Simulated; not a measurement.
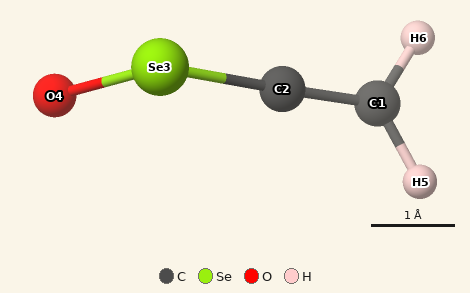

Figure 1. The structure (ball-and-stick view, seen at a tilt; atoms are numbered from 1 in the order of the input). Bond lengths as drawn: C–C 1.30 Å, C–H 1.09 Å, C–Se 1.73 Å and O–Se 1.63 Å.

## Single-point calculation, with input and output: C2H2OSe

The run: single-point calculation of C2H2OSe. Method and program: RKS wB97M-V/def2-TZVPP.

The geometry comes from this level: PBE0-D4/def2-TZVP.

## Input file
```yaml
crystal:
  periodic: [false, false, false]
  atoms:
    - {symbol: C, position_ang: [1.555606, -0.035836, 0.562989]}
    - {symbol: C, position_ang: [0.324230, -0.330496, 0.276337]}
    - {symbol: Se, position_ang: [-1.313524, -0.812109, -0.027641]}
    - {symbol: O, position_ang: [-2.008051, 0.137219, -1.160348]}
    - {symbol: H, position_ang: [2.387307, -0.481129, 0.019730]}
    - {symbol: H, position_ang: [1.801095, 0.674553, 1.350554]}
basis:
  gaussian: {orbitals: def2-TZVPP}
hamiltonian: {xc: {name: wB97M-V}}
```

Hardware: 2 threads of Intel Xeon, 15 GiB of memory available, shared host.

Command:
```bash
dft run in.yaml --threads 2 --pin off --events-out ev --progress --plain --max-ram 4352MiB
```

## What the program printed
```
Functional definition: wB97M-V
  name "wB97M-V"
  cite "Mardirossian & Head-Gordon, J. Chem. Phys. 144, 214110 (2016) doi:10.1063/1.4952647"
  cite "Becke, J. Chem. Phys. 107, 8554 (1997) doi:10.1063/1.475007"
  cite "Vydrov & Van Voorhis, J. Chem. Phys. 133, 244103 (2010) doi:10.1063/1.3521275"
  # Of w^i u^j: cxij and so on, Table III.
  parameter omega = 0.3/bohr
  parameter cx = 0.15
  parameter cx01 = 1.007
  parameter cx10 = 0.259
  parameter css00 = 0.443
  parameter css04 = -1.437
  parameter css10 = -4.535
  parameter css20 = -3.390
  parameter css43 = 4.278
  parameter cos00 = 1.000
  parameter cos10 = 1.358
  parameter cos20 = 2.924
  parameter cos21 = -8.812
  parameter cos60 = -1.390
  parameter cos61 = 9.142
  parameter b = 6.0
  parameter c = 0.01
  gx(w, u) = 1 - cx + cx01*u + cx10*w
  gss(w, u) = css00 + css04*u^4 + css10*w + css20*w^2 + css43*w^4*u^3
  gos(w, u) = cos00 + cos10*w + (cos20 + cos21*u)*w^2 + (cos60 + cos61*u)*w^6
  exchange = spin_sum(e_x_unif_sr(omega)*gx(b97_w, b97_u_x)) + cx*exact_x_sr(omega) + exact_x_lr(omega)
  correlation = spin_sum(e_c_pw_mod_same_spin*gss(b97_w, b97_u_same))
      + integral(e_c_pw_mod_opposite_spin*gos(b97_w_opposite, b97_u_opposite)) + vv10(b, c)
1024 factors; their error is unknown
206 factors; integrals over basis functions are off by at most 9.7e-6 eV
mean field evaluation 1: about -69488.9388 eV, gradient 6.1e1 eV
mean field evaluation 2: about -69480.5251 eV, gradient 9.4e1 eV
mean field evaluation 4: about -69495.9164 eV, gradient 5.0e0 eV
mean field evaluation 8: about -69495.9741 eV, gradient 1.6e-1 eV
mean field evaluation 16: about -69496.2071 eV, gradient 4.0e-4 eV
mean field -69496.20706541 eV, -2553.9385034329 hartree, gradient 4.9e-5 eV, S^2 0.000000; 0 other end points of the search recorded, 0 dependent functions left out
reference -69496.20710395 eV, -2553.9385048493 hartree; 28, 28 occupied and 141, 141 virtual orbitals, 1024 factors
Total energy: -69496.20710395 eV, -2553.9385048493 hartree
```

## Results in brief

| quantity | value |
| --- | --- |
| outcome | converged |
| total energy | −69496.2071 eV |
| SCF solution under orbital rotations | stable |
| wall time | 4.5 s (CPU time 8.5 s) |
| peak memory | 0.45 GiB |
